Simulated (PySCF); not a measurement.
**C2H6N2: fields and orbitals**

Aim: take C2H6N2 and measure its response to a uniform field, compute its lowest excited states and see where an electron leaves and enters.

Program: PySCF 2.14.0. Level of theory: levels as typed in each script, gas phase, geometry from GFN2-xTB. These are calculated values, not measurements.

### Step 1. Where the work starts

SMILES `CN=NC`, 10 atoms, charge 0, spin multiplicity 1.

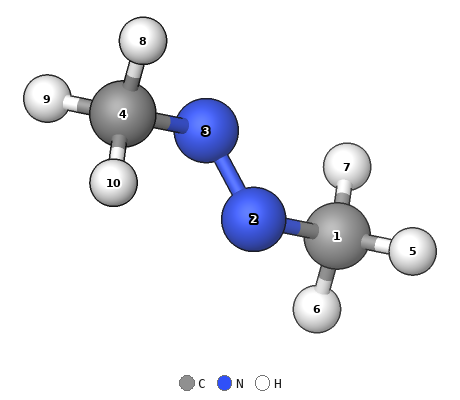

The structure; carbon grey, nitrogen blue, hydrogen white; atoms are numbered from 1 in the order of the file.

Geometry (Å):

```mol
C2H6N2
  3D, bonds by distance, orders not assigned

 10  9  0  0  0  0  0  0  0  0999 V2000
    1.7830    0.0696   -0.0003 C   0  0
    0.4437   -0.4366   -0.0005 N   0  0
   -0.4437    0.4366   -0.0005 N   0  0
   -1.7830   -0.0696   -0.0003 C   0  0
    2.2879   -0.3306    0.8798 H   0  0
    2.2879   -0.3306   -0.8806 H   0  0
    1.8257    1.1636    0.0061 H   0  0
   -2.2879    0.3306    0.8798 H   0  0
   -2.2879    0.3306   -0.8806 H   0  0
   -1.8257   -1.1636    0.0061 H   0  0
  1  2  8  0
  2  3  8  0
  3  4  8  0
  1  5  8  0
  1  6  8  0
  1  7  8  0
  4  8  8  0
  4  9  8  0
  4 10  8  0
M  END
```

### Step 2. Response to an electric field (B3LYP/def2-svpd)

The input, input.py:

```python
import numpy as np
from pyscf import gto, scf, dft
from pyscf.scf import atom_ks, atom_hf
from scipy.linalg import block_diag

def solve(mol, dm0=None, hcore=None):
    mf = (dft.UKS if mol.spin else dft.RKS)(mol, xc='b3lyp')
    mf.grids.level = 3
    mf = mf.density_fit(auxbasis='def2-universal-jkfit')
    mf.conv_tol, mf.max_cycle = 1e-8, 80
    if hcore is not None:
        mf.get_hcore = lambda *args: hcore
    mf.kernel(dm0)
    if not mf.converged:
        mf = mf.newton().run(mf.mo_coeff, mf.mo_occ, max_cycle=30)
    assert mf.converged, 'SCF not converged'
    return mf

mol = gto.M(atom='''
C      1.78300     0.06958    -0.00027
N      0.44367    -0.43663    -0.00051
N     -0.44367     0.43663    -0.00051
C     -1.78300    -0.06958    -0.00027
H      2.28788    -0.33059     0.87975
H      2.28788    -0.33059    -0.88058
H      1.82571     1.16355     0.00606
H     -2.28788     0.33059     0.87975
H     -2.28788     0.33059    -0.88058
H     -1.82571    -1.16355     0.00606
''', basis='def2-svpd', charge=0, spin=0, verbose=4)
field = np.array([0.004, 0.0, 0.0])  # atomic units
mol.set_common_orig(mol.atom_charges() @ mol.atom_coords() / mol.atom_charges().sum())
mf = solve(mol)
out = dict(dm0=mf.make_rdm1(), d0=mf.dip_moment(unit='AU'), e0=mf.e_tot)
for name, sign in (('p', 1), ('m', -1)):
    h = mf.get_hcore() + sign * np.einsum('x,xij->ij', field, mol.intor('int1e_r'))
    mi = solve(mol, mf.make_rdm1(), h)
    out.update({'dm' + name: mi.make_rdm1(), 'd' + name: mi.dip_moment(unit='AU'), 'e' + name: mi.e_tot})
# spherically averaged free atoms, for the promolecule
atm = atom_ks.get_atm_nrks(mol, xc='b3lyp')
pro = block_diag(*[(atm[a[0]][2] * atm[a[0]][3]) @ atm[a[0]][2].T for a in mol._atom])
np.savez('result.npz', pro=pro, **out)
```

The run is started by

```sh
> OMP_NUM_THREADS=1 python input.py
```

The log of the run:

```text
[ENV] PYSCF_TMPDIR <dir>
[ENV] PYSCF_MAX_MEMORY 1375
[INPUT] verbose = 4
[INPUT] num. atoms = 10
[INPUT] num. electrons = 32
[INPUT] charge = 0
[INPUT] spin (= nelec alpha-beta = 2S) = 0
[INPUT] symmetry False subgroup None
[INPUT] Mole.unit = angstrom
[INPUT] Symbol           X                Y                Z      unit          X                Y                Z       unit  Magmom
[INPUT]  1 C      1.783000000000   0.069580000000  -0.000270000000 AA    3.369381680100   0.131487143747  -0.000510226054 Bohr   0.0
[INPUT]  2 N      0.443670000000  -0.436630000000  -0.000510000000 AA    0.838414789686  -0.825111117769  -0.000963760324 Bohr   0.0
[INPUT]  3 N     -0.443670000000   0.436630000000  -0.000510000000 AA   -0.838414789686   0.825111117769  -0.000963760324 Bohr   0.0
[INPUT]  4 C     -1.783000000000  -0.069580000000  -0.000270000000 AA   -3.369381680100  -0.131487143747  -0.000510226054 Bohr   0.0
[INPUT]  5 H      2.287880000000  -0.330590000000   0.879750000000 AA    4.323466605870  -0.624724559520   1.662486558086 Bohr   0.0
[INPUT]  6 H      2.287880000000  -0.330590000000  -0.880580000000 AA    4.323466605870  -0.624724559520  -1.664055030770 Bohr   0.0
[INPUT]  7 H      1.825710000000   1.163550000000   0.006060000000 AA    3.450091882880   2.198790832238   0.011451740315 Bohr   0.0
[INPUT]  8 H     -2.287880000000   0.330590000000   0.879750000000 AA   -4.323466605870   0.624724559520   1.662486558086 Bohr   0.0
[INPUT]  9 H     -2.287880000000   0.330590000000  -0.880580000000 AA   -4.323466605870   0.624724559520  -1.664055030770 Bohr   0.0
[INPUT] 10 H     -1.825710000000  -1.163550000000   0.006060000000 AA   -3.450091882880  -2.198790832238   0.011451740315 Bohr   0.0

nuclear repulsion = 120.741526823401
number of shells = 56
number of NR pGTOs = 180
number of NR cGTOs = 128
basis = def2-svpd
ecp = {}

******** <class 'pyscf.df.df_jk.DFRKS'> ********
method = DFRKS
initial guess = minao
damping factor = 0
level_shift factor = 0
DIIS = <class 'pyscf.scf.diis.CDIIS'>
diis_start_cycle = 1
diis_space = 8
diis_damp = 0
SCF conv_tol = 1e-08
SCF conv_tol_grad = None
SCF max_cycles = 80
direct_scf = False
XC library pyscf.dft.libxc version 7.0.0
    S. Lehtola, C. Steigemann, M. J.T. Oliveira, and M. A.L. Marques.,  SoftwareX 7, 1–5 (2018)
XC functionals = b3lyp
    P. J. Stephens, F. J. Devlin, C. F. Chabalowski, and M. J. Frisch.,  J. Phys. Chem. 98, 11623 (1994)
radial grids:
    Treutler-Ahlrichs [JCP 102, 346 (1995); DOI:10.1063/1.469408] (M4) radial grids

becke partition: Becke, JCP 88, 2547 (1988); DOI:10.1063/1.454033
pruning grids: <function nwchem_prune at 0x7a5903257600>
grids dens level: 3
symmetrized grids: False
atomic radii adjust function: <function treutler_atomic_radii_adjust at 0x7a5903257ba0>
small_rho_cutoff = 0
Set gradient conv threshold to 0.0001
Initial guess from minao.
tot grids = 114888
******** <class 'pyscf.df.df.DF'> ********
auxbasis = def2-universal-jkfit
init E= -189.41894512267
  HOMO = -0.248422262400316  LUMO = -0.103343003044228  gap/eV = 3.94781
cycle= 1 E= -189.128741409386  delta_E= 0.29  |g|= 0.271  |ddm|= 4.01
  HOMO = -0.217682983342871  LUMO = -0.0381463798088877  gap/eV = 4.88544
cycle= 2 E= -189.131492236557  delta_E= -0.00275  |g|= 0.256  |ddm|= 0.648
  HOMO = -0.229389569233375  LUMO = -0.0432044817118595  gap/eV = 5.06635
cycle= 3 E= -189.147451558601  delta_E= -0.016  |g|= 0.0365  |ddm|= 0.285
  HOMO = -0.236757064177419  LUMO = -0.0488905244408695  gap/eV = 5.11211
cycle= 4 E= -189.147710991747  delta_E= -0.000259  |g|= 0.0131  |ddm|= 0.0689
  HOMO = -0.233878755550919  LUMO = -0.04581517697321  gap/eV = 5.11747
cycle= 5 E= -189.147751637481  delta_E= -4.06e-05  |g|= 0.00315  |ddm|= 0.0252
  HOMO = -0.234471378402272  LUMO = -0.046409877909249  gap/eV = 5.11741
cycle= 6 E= -189.147754212097  delta_E= -2.57e-06  |g|= 0.000225  |ddm|= 0.00477
  HOMO = -0.234436686628757  LUMO = -0.0463791551478514  gap/eV = 5.11731
cycle= 7 E= -189.14775422685  delta_E= -1.48e-08  |g|= 2.51e-05  |ddm|= 0.000558
  HOMO = -0.234437163751339  LUMO = -0.0463778841746412  gap/eV = 5.11735
cycle= 8 E= -189.147754227089  delta_E= -2.4e-10  |g|= 6.7e-06  |ddm|= 7.65e-05
  HOMO = -0.234438375374256  LUMO = -0.0463791063870351  gap/eV = 5.11735
Extra cycle  E= -189.147754227098  delta_E= -8.53e-12  |g|= 4.43e-06  |ddm|= 2.03e-05
converged SCF energy = -189.147754227098
Dipole moment(X, Y, Z, A.U.): -0.00000,  0.00000,  0.00192

******** <class 'pyscf.df.df_jk.DFRKS'> ********
method = DFRKS
initial guess = minao
damping factor = 0
level_shift factor = 0
DIIS = <class 'pyscf.scf.diis.CDIIS'>
diis_start_cycle = 1
diis_space = 8
diis_damp = 0
SCF conv_tol = 1e-08
SCF conv_tol_grad = None
SCF max_cycles = 80
direct_scf = False
XC library pyscf.dft.libxc version 7.0.0
    S. Lehtola, C. Steigemann, M. J.T. Oliveira, and M. A.L. Marques.,  SoftwareX 7, 1–5 (2018)
XC functionals = b3lyp
    P. J. Stephens, F. J. Devlin, C. F. Chabalowski, and M. J. Frisch.,  J. Phys. Chem. 98, 11623 (1994)
radial grids:
    Treutler-Ahlrichs [JCP 102, 346 (1995); DOI:10.1063/1.469408] (M4) radial grids

becke partition: Becke, JCP 88, 2547 (1988); DOI:10.1063/1.454033
pruning grids: <function nwchem_prune at 0x7a5903257600>
grids dens level: 3
symmetrized grids: False
atomic radii adjust function: <function treutler_atomic_radii_adjust at 0x7a5903257ba0>
small_rho_cutoff = 0
Overwritten attributes  get_hcore  of <class 'pyscf.df.df_jk.DFRKS'>
Set gradient conv threshold to 0.0001
tot grids = 114888
******** <class 'pyscf.df.df.DF'> ********
auxbasis = def2-universal-jkfit
init E= -189.147754227097
  HOMO = -0.234355452758898  LUMO = -0.0464144509615112  gap/eV = 5.11414
cycle= 1 E= -189.148105424548  delta_E= -0.000351  |g|= 0.0236  |ddm|= 0.124
  HOMO = -0.234518825076701  LUMO = -0.0465902521790293  gap/eV = 5.11380
cycle= 2 E= -189.147581832482  delta_E= 0.000524  |g|= 0.0555  |ddm|= 0.0805
  HOMO = -0.234542182443136  LUMO = -0.0465432004559658  gap/eV = 5.11571
cycle= 3 E= -189.148253351184  delta_E= -0.000672  |g|= 0.00326  |ddm|= 0.0507
  HOMO = -0.234513895414989  LUMO = -0.0465128839273579  gap/eV = 5.11577
cycle= 4 E= -189.148256194198  delta_E= -2.84e-06  |g|= 0.00132  |ddm|= 0.00537
  HOMO = -0.234518274211761  LUMO = -0.0465161771402682  gap/eV = 5.11580
cycle= 5 E= -189.148256594969  delta_E= -4.01e-07  |g|= 9.76e-05  |ddm|= 0.0016
  HOMO = -0.234519908770164  LUMO = -0.0465169725767418  gap/eV = 5.11582
cycle= 6 E= -189.148256597128  delta_E= -2.16e-09  |g|= 2.92e-05  |ddm|= 0.000227
  HOMO = -0.234518443729125  LUMO = -0.0465155306277598  gap/eV = 5.11582
Extra cycle  E= -189.148256597004  delta_E= 1.23e-10  |g|= 3.91e-05  |ddm|= 9.21e-05
converged SCF energy = -189.148256597004
Dipole moment(X, Y, Z, A.U.):  0.25127, -0.00707,  0.00192

******** <class 'pyscf.df.df_jk.DFRKS'> ********
method = DFRKS
initial guess = minao
damping factor = 0
level_shift factor = 0
DIIS = <class 'pyscf.scf.diis.CDIIS'>
diis_start_cycle = 1
diis_space = 8
diis_damp = 0
SCF conv_tol = 1e-08
SCF conv_tol_grad = None
SCF max_cycles = 80
direct_scf = False
XC library pyscf.dft.libxc version 7.0.0
    S. Lehtola, C. Steigemann, M. J.T. Oliveira, and M. A.L. Marques.,  SoftwareX 7, 1–5 (2018)
XC functionals = b3lyp
    P. J. Stephens, F. J. Devlin, C. F. Chabalowski, and M. J. Frisch.,  J. Phys. Chem. 98, 11623 (1994)
radial grids:
    Treutler-Ahlrichs [JCP 102, 346 (1995); DOI:10.1063/1.469408] (M4) radial grids

becke partition: Becke, JCP 88, 2547 (1988); DOI:10.1063/1.454033
pruning grids: <function nwchem_prune at 0x7a5903257600>
grids dens level: 3
symmetrized grids: False
atomic radii adjust function: <function treutler_atomic_radii_adjust at 0x7a5903257ba0>
small_rho_cutoff = 0
Set gradient conv threshold to 0.0001
tot grids = 114888
******** <class 'pyscf.df.df.DF'> ********
auxbasis = def2-universal-jkfit
init E= -189.147754227098
  HOMO = -0.234355452758913  LUMO = -0.0464144509615205  gap/eV = 5.11414
cycle= 1 E= -189.148105424548  delta_E= -0.000351  |g|= 0.0236  |ddm|= 0.124
  HOMO = -0.234518825076739  LUMO = -0.0465902521790378  gap/eV = 5.11380
cycle= 2 E= -189.147581832483  delta_E= 0.000524  |g|= 0.0555  |ddm|= 0.0805
  HOMO = -0.234542182443134  LUMO = -0.0465432004559654  gap/eV = 5.11571
cycle= 3 E= -189.148253351183  delta_E= -0.000672  |g|= 0.00326  |ddm|= 0.0507
  HOMO = -0.234513895414983  LUMO = -0.0465128839273508  gap/eV = 5.11577
cycle= 4 E= -189.148256194198  delta_E= -2.84e-06  |g|= 0.00132  |ddm|= 0.00537
  HOMO = -0.234518274211753  LUMO = -0.0465161771402638  gap/eV = 5.11580
cycle= 5 E= -189.148256594969  delta_E= -4.01e-07  |g|= 9.76e-05  |ddm|= 0.0016
  HOMO = -0.234519908770161  LUMO = -0.0465169725767449  gap/eV = 5.11582
cycle= 6 E= -189.148256597128  delta_E= -2.16e-09  |g|= 2.92e-05  |ddm|= 0.000227
  HOMO = -0.234518443729127  LUMO = -0.046515530627766  gap/eV = 5.11582
Extra cycle  E= -189.148256597004  delta_E= 1.23e-10  |g|= 3.91e-05  |ddm|= 9.21e-05
converged SCF energy = -189.148256597004
Dipole moment(X, Y, Z, A.U.): -0.25127,  0.00707,  0.00192
Spherically averaged atomic KS for {'N', 'C', 'H'}

******** <class 'pyscf.scf.atom_ks.AtomSphAverageRKS'> ********
method = AtomSphAverageRKS
initial guess = vsap
damping factor = 0
level_shift factor = 0
diis_start_cycle = 1
diis_space = 12
SCF conv_tol = 1e-09
SCF conv_tol_grad = None
SCF max_cycles = 50
direct_scf = True
direct_scf_tol = 1e-13
XC library pyscf.dft.libxc version 7.0.0
    S. Lehtola, C. Steigemann, M. J.T. Oliveira, and M. A.L. Marques.,  SoftwareX 7, 1–5 (2018)
XC functionals = b3lyp
    P. J. Stephens, F. J. Devlin, C. F. Chabalowski, and M. J. Frisch.,  J. Phys. Chem. 98, 11623 (1994)
radial grids:
    Treutler-Ahlrichs [JCP 102, 346 (1995); DOI:10.1063/1.469408] (M4) radial grids

becke partition: Becke, JCP 88, 2547 (1988); DOI:10.1063/1.454033
pruning grids: <function nwchem_prune at 0x7a5903257600>
grids dens level: 3
symmetrized grids: False
atomic radii adjust function: <function treutler_atomic_radii_adjust at 0x7a5903257ba0>
User specified grid scheme (100, 434)
small_rho_cutoff = 0
Set gradient conv threshold to 3.16228e-05
tot grids = 24752
init E= 83.0646674480025
cycle= 1 E= 83.0462852166739  delta_E= -0.0184  |g|=    0  |ddm|= 0.545
cycle= 2 E= 83.0409174076134  delta_E= -0.00537  |g|=    0  |ddm|= 0.325
cycle= 3 E= 83.0380590580029  delta_E= -0.00286  |g|=    0  |ddm|= 0.158
cycle= 4 E= 83.0378473728848  delta_E= -0.000212  |g|=    0  |ddm|= 0.0632
cycle= 5 E= 83.0377368946219  delta_E= -0.00011  |g|=    0  |ddm|= 0.0315
cycle= 6 E= 83.0377286620178  delta_E= -8.23e-06  |g|=    0  |ddm|= 0.0124
cycle= 7 E= 83.037724389736  delta_E= -4.27e-06  |g|=    0  |ddm|= 0.0062
cycle= 8 E= 83.0377240697796  delta_E= -3.2e-07  |g|=    0  |ddm|= 0.00245
cycle= 9 E= 83.0377239039328  delta_E= -1.66e-07  |g|=    0  |ddm|= 0.00122
cycle= 10 E= 83.0377238914989  delta_E= -1.24e-08  |g|=    0  |ddm|= 0.000482
cycle= 11 E= 83.0377238850554  delta_E= -6.44e-09  |g|=    0  |ddm|= 0.000241
cycle= 12 E= 83.0377238843761  delta_E= -6.79e-10  |g|=    0  |ddm|= 3.96e-05
Extra cycle  E= 83.037723884323  delta_E= -5.31e-11  |g|=    0  |ddm|= 3.15e-05
Atomic HF for atom  C  converged. SCF energy = 83.037723884323

******** <class 'pyscf.scf.atom_ks.AtomSphAverageRKS'> ********
method = AtomSphAverageRKS
initial guess = vsap
damping factor = 0
level_shift factor = 0
diis_start_cycle = 1
diis_space = 12
SCF conv_tol = 1e-09
SCF conv_tol_grad = None
SCF max_cycles = 50
direct_scf = True
direct_scf_tol = 1e-13
XC library pyscf.dft.libxc version 7.0.0
    S. Lehtola, C. Steigemann, M. J.T. Oliveira, and M. A.L. Marques.,  SoftwareX 7, 1–5 (2018)
XC functionals = b3lyp
    P. J. Stephens, F. J. Devlin, C. F. Chabalowski, and M. J. Frisch.,  J. Phys. Chem. 98, 11623 (1994)
radial grids:
    Treutler-Ahlrichs [JCP 102, 346 (1995); DOI:10.1063/1.469408] (M4) radial grids

becke partition: Becke, JCP 88, 2547 (1988); DOI:10.1063/1.454033
pruning grids: <function nwchem_prune at 0x7a5903257600>
grids dens level: 3
symmetrized grids: False
atomic radii adjust function: <function treutler_atomic_radii_adjust at 0x7a5903257ba0>
User specified grid scheme (100, 434)
small_rho_cutoff = 0
Set gradient conv threshold to 3.16228e-05
tot grids = 24536
init E= 66.4108096986149
cycle= 1 E= 66.4052357287926  delta_E= -0.00557  |g|=    0  |ddm|= 0.316
cycle= 2 E= 66.4030868887816  delta_E= -0.00215  |g|=    0  |ddm|= 0.197
cycle= 3 E= 66.4008230409231  delta_E= -0.00226  |g|=    0  |ddm|= 0.0981
cycle= 4 E= 66.4007801010983  delta_E= -4.29e-05  |g|=    0  |ddm|= 0.0277
cycle= 5 E= 66.4007359176916  delta_E= -4.42e-05  |g|=    0  |ddm|= 0.0138
cycle= 6 E= 66.4007350652029  delta_E= -8.52e-07  |g|=    0  |ddm|= 0.0039
cycle= 7 E= 66.4007341913608  delta_E= -8.74e-07  |g|=    0  |ddm|= 0.00195
cycle= 8 E= 66.4007341744383  delta_E= -1.69e-08  |g|=    0  |ddm|= 0.000549
cycle= 9 E= 66.4007341571014  delta_E= -1.73e-08  |g|=    0  |ddm|= 0.000274
cycle= 10 E= 66.4007341567655  delta_E= -3.36e-10  |g|=    0  |ddm|= 7.73e-05
Extra cycle  E= 66.4007341565922  delta_E= -1.73e-10  |g|=    0  |ddm|= 5.55e-05
Atomic HF for atom  N  converged. SCF energy = 66.4007341565922

******** <class 'pyscf.scf.atom_ks.AtomSphAverageRKS'> ********
method = AtomSphAverageRKS
initial guess = vsap
damping factor = 0
level_shift factor = 0
diis_start_cycle = 1
diis_space = 12
SCF conv_tol = 1e-09
SCF conv_tol_grad = None
SCF max_cycles = 50
direct_scf = True
direct_scf_tol = 1e-13
XC library pyscf.dft.libxc version 7.0.0
    S. Lehtola, C. Steigemann, M. J.T. Oliveira, and M. A.L. Marques.,  SoftwareX 7, 1–5 (2018)
XC functionals = b3lyp
    P. J. Stephens, F. J. Devlin, C. F. Chabalowski, and M. J. Frisch.,  J. Phys. Chem. 98, 11623 (1994)
radial grids:
    Treutler-Ahlrichs [JCP 102, 346 (1995); DOI:10.1063/1.469408] (M4) radial grids

becke partition: Becke, JCP 88, 2547 (1988); DOI:10.1063/1.454033
pruning grids: <function nwchem_prune at 0x7a5903257600>
grids dens level: 3
symmetrized grids: False
atomic radii adjust function: <function treutler_atomic_radii_adjust at 0x7a5903257ba0>
User specified grid scheme (100, 434)
small_rho_cutoff = 0
Set gradient conv threshold to 3.16228e-05
tot grids = 26240
init E= 120.304265918428
cycle= 1 E= 120.295782932582  delta_E= -0.00848  |g|=    0  |ddm|= 0.231
cycle= 2 E= 120.295696638198  delta_E= -8.63e-05  |g|=    0  |ddm|= 0.0232
cycle= 3 E= 120.295695520902  delta_E= -1.12e-06  |g|=    0  |ddm|= 0.00264
cycle= 4 E= 120.295695506708  delta_E= -1.42e-08  |g|=    0  |ddm|= 0.000298
cycle= 5 E= 120.295695506528  delta_E= -1.81e-10  |g|=    0  |ddm|= 3.36e-05
Extra cycle  E= 120.295695506525  delta_E= -2.3e-12  |g|=    0  |ddm|= 3.79e-06
Atomic HF for atom  H  converged. SCF energy = 120.295695506525
```

It took 9.6 s on 1 thread of AMD EPYC 9R45 (Zen 5), shared host; peak memory 0.6 GiB.

The free atoms at the end serve only for the promolecule density; their printed energies are not used.

### Step 3. Post-processing

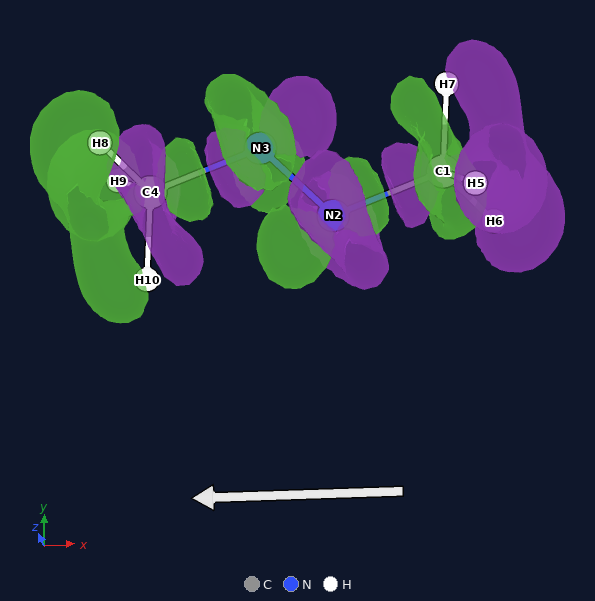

Change of the electron density in a uniform field of 0.21 V/Å along −x (arrow), surfaces at ±0.002 e/Å³ (purple: gain, green: loss).

**What dipole is induced, and what polarisability does it imply?**

The induced dipole is 0.64 D (along the field); α along this axis, from the fields in both directions, is 63 bohr³ (9.3 Å³).

(Part 1 of 3 ends here.)
